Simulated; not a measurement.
# Which band structure is which?

MoS₂ and MoTe₂ in one structure type (P6₃/mmc), both calculated with the PBE functional. They differ in one element alone, S and Te, which stand in one column of the periodic table. Each panel has its zero at its own valence-band top.

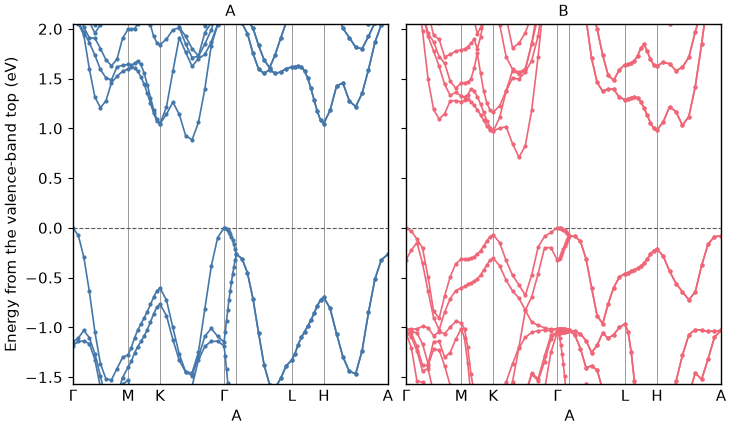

**Which panel shows which compound? The gap falls down the column in these runs.**

A is MoS₂ and B is MoTe₂.

| compound | a (Å) | gap on the path (eV) | kind | valence top | conduction bottom |
| --- | --- | --- | --- | --- | --- |
| MoS₂ | 3.17 | 0.88 | indirect | Γ | between Γ and K (about 50 % of the way from Γ) |
| MoTe₂ | 3.52 | 0.71 | indirect | Γ | between K and Γ (about 40 % of the way from K) |

Both gaps are indirect on this path. Spin–orbit coupling is left out, which matters most for the heaviest of them.

Run times and hardware (SCF and bands, PBE, 6 atoms, k-mesh 12×12×2, cutoff 420 eV), on shared hosts:

| formula | hardware | wall time |
| --- | --- | --- |
| MoS2 | 1 × NVIDIA H100 80GB HBM3 (shared by up to 3 runs) with 3 threads of AMD EPYC 7R13 (Zen 3) | 4.1 s |
| Te2Mo | 1 × NVIDIA H100 80GB HBM3 (shared by up to 3 runs) with 4 threads of AMD EPYC 7R13 (Zen 3) | 14 s |
